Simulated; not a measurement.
# Debugging a many-body input for FeS2 (Marcasite)

Aim: the G0W0 gap of FeS2 (Marcasite). The first input has a fault.

Calculated with an electronic-structure code; G0W0 on PBE, plane waves, PAW.

In doubt: one-shot GW on d or f shells is unsure, so the values of those runs are not to be relied on.

## (1) Starting point

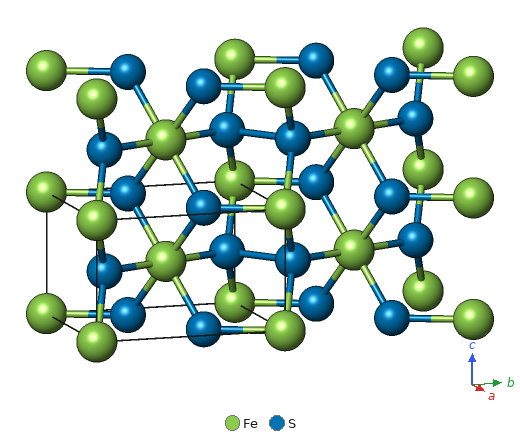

Start, viewed slightly off an axis; iron green, sulfur blue. 1×2×2 cells are drawn. Some periodic images of atoms are drawn too.

The cell and positions come from the Crystallography Open Database and are kept as given unless a step says otherwise. The default PAW set here is soft_2. Its files were made with PBE.

## (2) First try

The input, input.yaml:

```yaml
crystal:
  lattice:
    - [4.4446, 0.0, 0.0]
    - [0.0, 5.4246, 0.0]
    - [0.0, 0.0, 3.3864]
  atoms:
    - { symbol: Fe, position: [0.0, 0.0, 0.0] }
    - { symbol: Fe, position: [0.5, 0.5, 0.5] }
    - { symbol: S, position: [0.2004, 0.3787, 0.0] }
    - { symbol: S, position: [0.7996, 0.6213, 0.0] }
    - { symbol: S, position: [0.7004, 0.1213, 0.5] }
    - { symbol: S, position: [0.2996, 0.8787, 0.5] }
kpoints:
  mp_grid: { grid: [1, 1, 1] }
hamiltonian:
  xc: pbe
scf:
  occupations: { method: fixed }
gw:
  n_empty_bands: 132
  ecut_chi: 80
  qp_bands: [v2, c2]
  qp_kpoints: band_edges
  screening: { model: contour_deformation }
```

The run is started by

```
dft run input.yaml --threads 3 --pin off --max-ram 92160MiB --backend cuda --events-out ev --progress --plain --runs-dir out --devices 1 --max-vram 13GiB
```

Numbers of over 12 decimals in the logs are rounded to 6 here.

The log of the run:

```text
GPUs: using 1 of 1 available (devices: 1).
Engine: dft, x86_64-unknown-linux-gnu
Pseudopotentials: kind: paw
Pseudopotential: Fe, paw, valence charge 16, recommended cutoff 420 eV (normal), Fe.paw
Pseudopotential: S, paw, valence charge 6, recommended cutoff 420 eV (normal), S.paw
Functional definition: PBE
  parameter kappa = 0.804
  parameter beta = 0.066725
  exchange = pbe_x(kappa = kappa, mu = beta*pi^2/3)
  correlation = pbe_c(beta = beta)
device memory: the entry about to start is reckoned to put 0.5 GiB on a device that reports 44.8 GiB free (of which the cap on the GPU budget leaves the run 13.0 GiB)
GPU FFT provider: cuFFT
GPU libraries: cuBLAS 13.8.2, cuFFT 12.4.0, cuSOLVER 12.3.4
Crystal: 6 atoms, lattice volume = 81.647 Å³
Basis set: ecut = 420 eV, 1607 PW (Γ)
Bands: 34, of which v1, the nominal top of the filled ones, is band 28 counted from 1 (27 counted from 0)
Symmetry: 8 space group operations
Space group: Pnnm (ITA 58), of the structure as read, at distance tolerance 4.3e-5 Å
k-points: 1
Non-local potential: Fe, projectors of the file, l = 0: 3, l = 1: 2, l = 2: 3, l = 3: 1
Non-local potential: S, projectors of the file, l = 0: 2, l = 1: 2, l = 2: 2
PAW form: soft (Blöchl's): semilocal exchange-correlation on the pseudo side does not see the compensation charge
PAW one-centre angular grid: Fe, 590 points (default); XC on 64 Gauss nodes
PAW one-centre angular grid: S, 110 points (default); XC on 64 Gauss nodes
Initial density: superposition of atomic densities (neutral atoms: chi_scale 0, normalization atom), corrected by the library's trained network
Initial wavefunctions: pseudopotential atomic-orbital guess
GPU buffer pool allocated for 28800 grid points (all kernels)
GPU transforms: local potential and band sums: pruned to the plane-wave sphere, on 30×40×24
Functional: x = pbe(κ = 0.804, μ = 0.219515), c = pbe(β = 0.066725)
SCF iter   1: F=—  HF=-12570.866924 eV  |F-HF|=—  |Δ(HF+E_count)|=         —  Δρ=7.48e-2  dr2=3.10e0  ethr=1.77e-3  ⟨swp⟩=5.0  Hψ=120  notcnv=0  defer=4
preconditioner: auto → Resta (q_TF=auto, 2.562 Å⁻¹)  ε∞=11.8  [insulator: Δε(μ)=1.763 eV  Ē_g=7.897 eV  n_scr=20 (ndim 8)  ℏωp=26.0 eV  f_vac=0.000  ε∞_Penn≈11.8]
SCF iter   2: F=—  HF=-12570.662061 eV  |F-HF|=—  |Δ(HF+E_count)|=   2.05e-1  Δρ=6.54e-2  dr2=2.27e0  ethr=1.77e-3  ⟨swp⟩=3.0  Hψ=74  notcnv=0  defer=3
SCF iter   3: F=—  HF=-12570.349904 eV  |F-HF|=—  |Δ(HF+E_count)|=   3.12e-1  Δρ=2.66e-2  dr2=3.75e-1  ethr=1.77e-3  ⟨swp⟩=3.0  Hψ=74  notcnv=0  defer=3
SCF iter   4: F=—  HF=-12570.281992 eV  |F-HF|=—  |Δ(HF+E_count)|=   6.79e-2  Δρ=6.66e-3  dr2=2.18e-2  ethr=6.70e-4  ⟨swp⟩=2.0  Hψ=46  notcnv=0  defer=4
SCF iter   5: F=—  HF=-12570.281630 eV  |F-HF|=—  |Δ(HF+E_count)|=   3.62e-4  Δρ=1.44e-3  dr2=1.16e-3  ethr=3.89e-5  ⟨swp⟩=2.0  Hψ=60  notcnv=0  defer=4
SCF iter   6: F=—  HF=-12570.282108 eV  |F-HF|=—  |Δ(HF+E_count)|=   4.78e-4  Δρ=5.55e-4  dr2=2.52e-4  ethr=2.08e-6  ⟨swp⟩=2.0  Hψ=53  notcnv=0  defer=4
SCF iter   7: F=—  HF=-12570.282142 eV  |F-HF|=—  |Δ(HF+E_count)|=   3.46e-5  Δρ=1.27e-4  dr2=1.31e-5  ethr=4.50e-7  ⟨swp⟩=2.0  Hψ=41  notcnv=0  defer=2
SCF iter   8: F=—  HF=-12570.282145 eV  |F-HF|=—  |Δ(HF+E_count)|=   2.22e-6  Δρ=3.64e-5  dr2=8.47e-7  ethr=2.33e-8  ⟨swp⟩=2.0  Hψ=47  notcnv=0  defer=1
SCF iter   9: F=-12570.282145 eV  HF=-12570.282145 eV  |F-HF|=8.22e-9  |Δ(HF+E_count)|=   1.29e-7  Δρ=7.66e-6  dr2=3.35e-8  ethr=1.79e-10  ⟨swp⟩=8.0  Hψ=141  notcnv=0
SCF 1 converged in 9 iterations: F = -12570.282145 eV  dr2 = 3.35e-8
[...]
device memory: the entry about to start is reckoned to put 0.7 GiB on a device that reports 46.2 GiB free (of which the cap on the GPU budget leaves the run 13.0 GiB)
NSCF: frozen V_eff on 1 k-points
[...]
device memory: the entry about to start is reckoned to put 1.2 GiB on a device that reports 46.2 GiB free (of which the cap on the GPU budget leaves the run 13.0 GiB)
NSCF: frozen V_eff on 1 k-points
G₀W₀ screening: q 1/1
G₀W₀ self-energy: k 1/1
device memory: the entry about to start is reckoned to put 0.4 GiB on a device that reports 46.1 GiB free (of which the cap on the GPU budget leaves the run 13.0 GiB)
NSCF: frozen V_eff on 1 k-points
device memory: the entry about to start is reckoned to put 0.4 GiB on a device that reports 45.9 GiB free (of which the cap on the GPU budget leaves the run 13.0 GiB)
NSCF: frozen V_eff on 1 k-points
device memory: the entry about to start is reckoned to put 0.4 GiB on a device that reports 45.8 GiB free (of which the cap on the GPU budget leaves the run 13.0 GiB)
NSCF: frozen V_eff on 1 k-points
device memory: the entry about to start is reckoned to put 0.4 GiB on a device that reports 46.0 GiB free (of which the cap on the GPU budget leaves the run 13.0 GiB)
NSCF: frozen V_eff on 1 k-points
device memory: the entry about to start is reckoned to put 0.4 GiB on a device that reports 46.0 GiB free (of which the cap on the GPU budget leaves the run 13.0 GiB)
NSCF: frozen V_eff on 1 k-points
device memory: the entry about to start is reckoned to put 0.4 GiB on a device that reports 46.0 GiB free (of which the cap on the GPU budget leaves the run 13.0 GiB)
NSCF: frozen V_eff on 1 k-points
device memory: the entry about to start is reckoned to put 0.4 GiB on a device that reports 46.0 GiB free (of which the cap on the GPU budget leaves the run 13.0 GiB)
NSCF: frozen V_eff on 1 k-points
SCF converged after 9 iterations
Free energy (F): -12570.282145 eV
Harris-Foulkes:  -12570.282145 eV  (|F-HF|=8.22e-9)
Internal energy: -12570.282145 eV  (E = F + TS)
E sigma→0 (E₀):  -12570.282145 eV
Fermi energy:    12.838624 eV
--- Per-component energies (eV) ---
  E_band       = -466.784983
  E_kinetic    = 1157.394934
  E_local      = -6195.863798  (includes V_loc(G=0)·N_el)
  E_nonlocal   = 540.139118
  E_hartree    = 2655.167499
  E_xc         = -630.449239
  E_vxc        = -662.333642  (∫ρ·V_xc dr)
  E_paw        = -5132.435623  (= ΣΔE_a)
  E_vpaw       = -616.470062  (= ΣTr[D̂ρ^β])
  E_aug_tail   = 0.001690  (compensation charges beyond the density's cutoff)
  E_ewald      = -4964.236727
  E_smearing   = -0.000000  (= −TS)
  E_closure    = 0.000000  (closes the sum)
  Σ components = -12570.282145   (vs F -12570.282145, Δ=0.00e0)
--- Band table (eV) ---
  k-point 0: bands = [... 24 lower, 12.2188, 12.3852, 12.6030, 12.8386, 13.5783, 14.5878, 15.2146, 15.9834, ... 2 higher]
--- G₀W₀: contour deformation, 7 samples at zero and on the imaginary axis and 1 off it, 1 q-point, 132 empty bands' worth ---
  eigenvalues of the whole cell's RPA ε∞ on this k-mesh (on a slab, of 1 + 4πα/V) = 45.2737, 66.0586, 186.6656; static W/v taken at q = 0 is 0.011004
  gw.qp_kpoints: band_edges: 1 of 1 stored k-point solved, in 1 pass; an edge of the gap read off the rows below is read off those points alone
    ik  band        ε_KS         Σx   Σc(E_QP)       V_xc       Z   E_QP_lin       E_QP  E_QP is
     0    27     12.6030   -32.4152     4.4935   -28.7257  0.6445    13.3884    13.4070  root
     0    28     12.8386   -33.9087     6.4776   -28.1013  0.6489    13.4927    13.5089  root
     0    29     13.5783    -9.7844    -5.4190   -15.3611  0.7080    13.7370    13.7360  root
     0    30     14.5878   -23.0148    -5.8767   -30.0429  0.6526    15.7797    15.7392  root
```

The job ended after 8.4 s (1 × NVIDIA H100 80GB HBM3 (shared by 6 runs) with 3 threads of AMD EPYC 7R13 (Zen 3), shared host; peak memory 1.1 GiB; 4.6 s of CPU time).

**What went wrong?**

The run ended normally, though the input holds a fault or crude settings.

The fault: G0W0 on a mesh far too coarse. So few points can't sample the density or the screening, and the band edges may lie elsewhere in the zone.

It printed a gap of 0.23 eV, which is an artefact of the settings.

## (3) A better input

G0W0 replaces the xc potential by the self-energy, built once from these orbitals. Only a window of levels is corrected, while the sums run over the empty bands that the input names.

Changes to input.yaml since step 2:

```diff
@@ -13,3 +13,3 @@
 kpoints:
-  mp_grid: { grid: [1, 1, 1] }
+  mp_grid: { grid: [4, 4, 4] }
 hamiltonian:
@@ -19,4 +19,4 @@
 gw:
-  n_empty_bands: 132
-  ecut_chi: 80
+  n_empty_bands: 243
+  ecut_chi: 120
   qp_bands: [v2, c2]
```

The log of the run:

```text
GPUs: using 1 of 1 available (devices: 1).
[...]
GPU FFT provider: cuFFT
GPU libraries: cuBLAS 13.8.2, cuFFT 12.4.0, cuSOLVER 12.3.4
Crystal: 6 atoms, lattice volume = 81.647 Å³
Basis set: ecut = 420 eV, 1607 PW (Γ)
Bands: 34, of which v1, the nominal top of the filled ones, is band 28 counted from 1 (27 counted from 0)
[... 1 set-up line as in the run before ...]
[...]
k-points: 27 of 64
[...]
GPU buffer pool allocated for 28800 grid points (all kernels)
[...]
SCF iter   1: F=—  HF=-12572.392679 eV  |F-HF|=—  |Δ(HF+E_count)|=         —  Δρ=5.94e-3  dr2=8.93e-3  ethr=1.77e-3  ⟨swp⟩=4.8  Hψ=3294  notcnv=0  defer=95
[...]
SCF iter   8: F=-12572.389823 eV  HF=-12572.389824 eV  |F-HF|=1.53e-8  |Δ(HF+E_count)|=   2.98e-9  Δρ=5.21e-6  dr2=2.09e-8  ethr=1.79e-10  ⟨swp⟩=7.3  Hψ=3002  notcnv=0
SCF 1 converged in 8 iterations: F = -12572.389823 eV  dr2 = 2.09e-8
[...]
0    27     11.7988   -33.7970     5.1707   -29.3383  0.6386    12.4948    12.5108  root
     0    28     11.9841   -30.6315     2.9482   -28.3790  0.6618    12.6693    12.6798  root
     0    29     13.7284   -11.6223    -3.7381   -15.5217  0.7527    13.8901    13.8897  root
     0    30     13.9242   -25.6471    -3.7120   -30.2447  0.6693    14.8353    14.8097  root
     1    27     12.3233   -33.4380     5.2311   -28.8273  0.6557    12.9338    12.9438  root
     1    28     12.4335   -33.5090     5.5453   -28.5432  0.6575    13.0040    13.0130  root
     1    29     14.0615   -23.9823    -4.2799   -29.0941  0.6716    14.9177    14.8934  root
     1    30     14.1635   -21.7924    -4.3899   -26.9086  0.6793    14.9084    14.8899  root
[...]
26    27     12.1639   -36.1849     6.7226   -30.1514  0.6334    12.8368    12.8531  root
    26    28     12.1639   -36.1849     6.7226   -30.1514  0.6334    12.8368    12.8531  root
    26    29     14.1780   -15.4124    -3.7270   -19.5476  0.7249    14.5900    14.5862  root
    26    30     14.1780   -15.4124    -3.7270   -19.5476  0.7249    14.5900    14.5862  root
[key lines of the parts left out:]
SCF converged after 8 iterations
Free energy (F): -12572.389823 eV
Fermi energy:    12.475296 eV
```

Wall time 21 s (1 × NVIDIA H100 80GB HBM3 (shared by 6 runs) with 3 threads); peak memory 1.5 GiB.

This step gave:

| Property | Result |
| --- | --- |
| bands summed | 271 |
| RPA ε∞ on this mesh (eigenvalues) | 18.76, 19.77, 20.94 |
| plane waves in the screening matrix | 225 |
| q-points in the mesh | 64 |
| G0W0 gap on the mesh | 0.8479 eV |
| k of the valence top | 0.25, 0, 0.25 |
| k of the conduction bottom | 0, 0, 0 |
| starting gap on the mesh | 0.8874 eV |
| Z at the valence top | 0.6617 |
| Z at the conduction bottom | 0.7527 |
| least direct G0W0 gap on the computed points | 1.210 eV |

The gap on the mesh goes from 0.89 eV to 0.85 eV, a correction of −0.04 eV, though a band edge has moved to another state.

## (4) Results

| Property | Result |
| --- | --- |
| first try | converged after 8.4 s |
| better run | G0W0 gap on the mesh 0.85 eV (4×4×4 mesh, 243 empty bands, screening to 120 eV) |

What this shows: The second run differs in: mesh, empty bands and screening cutoff (eV). Bands and cutoff are finite, so the gap is not at the basis limit. The miss can reach some tenths of an eV and take either sign; the mesh is an error of its own. The 4×4×4 mesh is coarse for this cell (its supercell is 14 Å along the shortest edge). The RPA ε∞ on it, from the PBE start, is 18.76, 19.77 and 20.94; such meshes misread the long-range screening, most where the gap is narrow. The runs have no spin polarisation. For a closed low-spin shell that is the natural state; where a d or f shell is open it is a constraint, and the gap is then not the crystal's own. With d states at the gap, one-shot GW leans hard on its start.

[Paths, hosts, dates, memory and timing lines, banners, echoed tables and standing remarks are left out of the program output.]

[Logs are printed without paths, hosts, clocks, repeated set-up lines and the standing remarks that a program may print on its own settings, such as how far it seeks lower states.]

[Runs of the session that timed out or met a known fault of the program may be left out.]

[Cells called generated may have been cut or substituted from an entry of the Crystallography Open Database or the Materials Project.]

[Hosts, paths, dates, database ids (printed as entryN), source tags and the programs' standing remarks are cut or masked in the printed files.]
